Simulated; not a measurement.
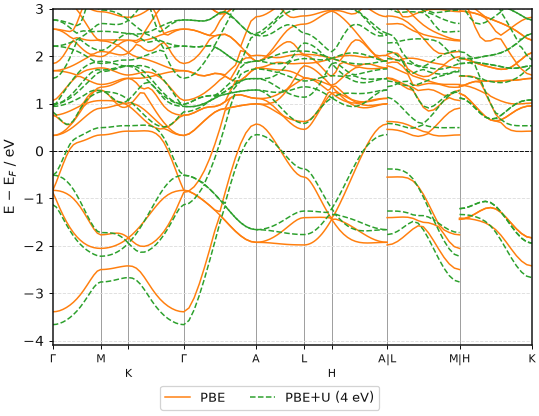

Band structures of TiO, space group P-62m, 6 atoms in the cell, by two methods on the same cell. Each is counted from its own Fermi level.

### How do the methods compare?

Both give a metal. The 7 bands that come within 1 eV of the Fermi level differ by 0.23 eV on average and by 0.78 eV at most (between M and K).

Settings. PBE: DFT PBE, scalar-relativistic, plane waves, PAW, no spin polarisation, 12×12×14 k mesh, 420 eV cutoff, Gaussian smearing of 0.1 eV. PBE+U (4 eV): DFT PBE+U, scalar-relativistic, plane waves, PAW, Ueff = 4 eV on Ti d, no spin polarisation, 12×12×14 k mesh, 420 eV cutoff, Gaussian smearing of 0.1 eV.

Of two timed runs behind this, the shorter took 85 s of wall time and the longer 98 s, on one thread of Intel Xeon Platinum 8488C (Sapphire Rapids). Shared hosts; development build.
